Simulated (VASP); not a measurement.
# Neighbours in Al₂Au, shell by shell

Al₂Au in the cubic space group Fm3̄m, with a = 6.001 Å. The picture shows the structure after relaxing cell and atoms with PBEsol in VASP.

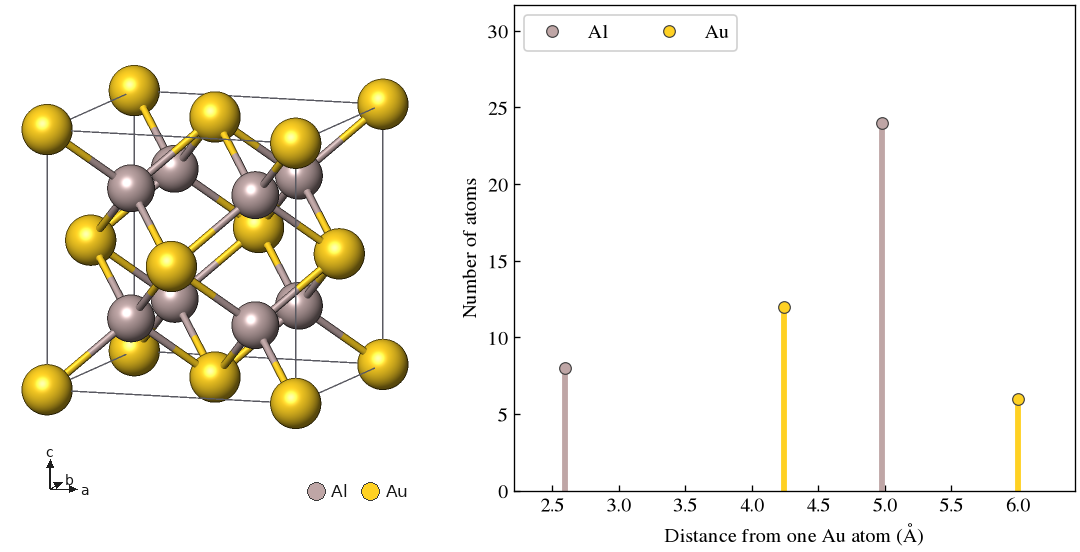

Counting outward from one Au, the atoms come in shells: 8 Al at 2.60 Å, 12 Au at 4.24 Å, 24 Al at 4.98 Å and 6 Au at 6.00 Å. These are the distances at which a pair distribution function of the crystal peaks. The nearest other Au atoms lie 4.24 Å away, 1.63 times as far as the first shell.

| distance (Å) | element | atoms |
| --- | --- | --- |
| 2.598 | Al | 8 |
| 4.243 | Au | 12 |
| 4.975 | Al | 24 |
| 6.001 | Au | 6 |

Cost of the run (VASP, cell relaxation, PBEsol, Al2Au, 3 atoms, k-mesh 14×14×14, cutoff 450 eV): 38 s of wall time on 4 MPI ranks of Intel Xeon Platinum 8488C (Sapphire Rapids), shared host.
